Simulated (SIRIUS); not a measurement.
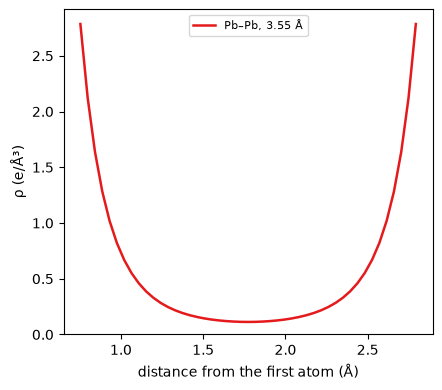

The picture shows: Pb. Total electron density along straight lines between neighbouring atoms. The curves leave out the atomic cores.

Space group Fm-3m.

These are results of SIRIUS, SIRIUS Kohn-Sham DFT of a periodic cell, RPBE, all-electron FP-LAPW, not measurements.

```
Pb
1.0
     5.01518    0.00000    0.00000
     0.00000    5.01518    0.00000
     0.00000    0.00000    5.01518
Pb
4
Direct
  0.00000 0.00000 0.00000
  0.50000 0.50000 0.00000
  0.50000 0.00000 0.50000
  0.00000 0.50000 0.50000
```

Question: What can be read from the curves?

Answer: Pb–Pb (3.55 Å): the density is about 0.11 e/Å³ at the midpoint.

The RPBE single point behind this needed 70 s of wall time on one thread of Arm Neoverse V1. The host was shared, so the time is rough.
